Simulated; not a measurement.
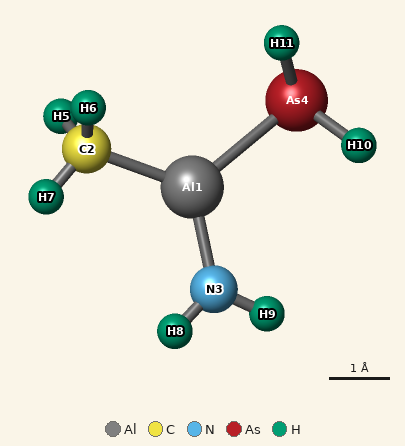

Figure 1. The structure (ball-and-stick view, seen at a tilt; atoms are numbered from 1 in the order of the input). Sticks mark near contacts. Bond lengths as drawn: Al–As 2.44 Å, Al–C 1.95 Å, Al–N 1.77 Å, As–H 1.52 Å, C–H 1.09 Å and H–N 1.01 Å.

# CH$_{7}$AlAsN: single-point calculation

The run: single-point calculation of CH$_{7}$AlAsN. Method and program: RKS B97M-V/def2-TZVPP.

The geometry comes from this level: PBE0-D4/def2-TZVP.

## Input file
```yaml
crystal:
  periodic: [false, false, false]
  atoms:
    - {symbol: Al, position_ang: [0.153183, -0.224689, 0.202872]}
    - {symbol: C, position_ang: [1.260286, 1.302792, -0.290973]}
    - {symbol: N, position_ang: [-0.801341, -0.182535, 1.692757]}
    - {symbol: As, position_ang: [-0.094305, -2.185225, -1.227325]}
    - {symbol: H, position_ang: [0.988092, 1.682734, -1.280628]}
    - {symbol: H, position_ang: [2.316679, 1.021429, -0.342704]}
    - {symbol: H, position_ang: [1.169034, 2.127275, 0.421192]}
    - {symbol: H, position_ang: [-0.827209, 0.591514, 2.337288]}
    - {symbol: H, position_ang: [-1.384630, -0.931861, 2.027795]}
    - {symbol: H, position_ang: [-0.116173, -3.109308, -0.016278]}
    - {symbol: H, position_ang: [1.419803, -2.293125, -1.363642]}
basis:
  gaussian: {orbitals: def2-TZVPP}
hamiltonian: {xc: {name: B97M-V}}
```

Hardware: 8 threads of AMD EPYC, 23 GiB of memory available, shared host.

Run as:
```bash
dft run in.yaml --threads 8 --pin off --events-out ev --progress --plain --max-ram 19148MiB
```

## Output
```
Functional definition: B97M-V
  name "B97M-V"
  cite "Mardirossian & Head-Gordon, J. Chem. Phys. 142, 074111 (2015) doi:10.1063/1.4907719"
  cite "Becke, J. Chem. Phys. 107, 8554 (1997) doi:10.1063/1.475007"
  cite "Vydrov & Van Voorhis, J. Chem. Phys. 133, 244103 (2010) doi:10.1063/1.3521275"
  # Of w^i u^j: cxij and so on, Table III.
  parameter cx00 = 1.000
  parameter cx01 = 1.308
  parameter cx02 = 1.901
  parameter cx10 = 0.416
  parameter cx11 = 3.070
  parameter css00 = 1.000
  parameter css02 = -1.855
  parameter css10 = -5.668
  parameter css32 = -20.497
  parameter css42 = -20.364
  parameter cos00 = 1.000
  parameter cos01 = 1.573
  parameter cos03 = -6.298
  parameter cos10 = 2.535
  parameter cos32 = -6.427
  parameter b = 6.0
  parameter c = 0.01
  gx(w, u) = cx00 + cx01*u + cx02*u^2 + (cx10 + cx11*u)*w
  gss(w, u) = css00 + css02*u^2 + css10*w + (css32*w^3 + css42*w^4)*u^2
  gos(w, u) = cos00 + cos01*u + cos03*u^3 + cos10*w + cos32*w^3*u^2
  exchange = spin_sum(e_x_unif_s*gx(b97_w, b97_u_x))
  correlation = spin_sum(e_c_pw_mod_same_spin*gss(b97_w, b97_u_same))
      + integral(e_c_pw_mod_opposite_spin*gos(b97_w_opposite, b97_u_opposite)) + vv10(b, c)
1390 factors; their error is unknown
mean field evaluation 1: about -70054.3968 eV, gradient 8.5e1 eV
mean field evaluation 2: about -70015.7771 eV, gradient 1.3e2 eV
mean field evaluation 4: about -70069.1334 eV, gradient 1.3e1 eV
mean field evaluation 8: about -70069.5498 eV, gradient 6.0e-2 eV
mean field evaluation 16: about -70069.5341 eV, gradient 2.5e-4 eV
mean field -70069.53410802 eV, -2575.0078836336 hartree, gradient 2.6e-5 eV, S^2 0.000000; 0 other end points of the search recorded, 0 dependent functions left out
reference -70069.53417390 eV, -2575.0078860545 hartree; 33, 33 occupied and 217, 217 virtual orbitals, 1390 factors
Total energy: -70069.53417390 eV, -2575.0078860545 hartree
```

## Key numbers

| quantity | value |
| --- | --- |
| outcome | converged |
| total energy | −70069.5342 eV |
| SCF solution under orbital rotations | stable |
| wall time | 3.2 s (CPU time 22 s) |
| peak memory | 0.63 GiB |
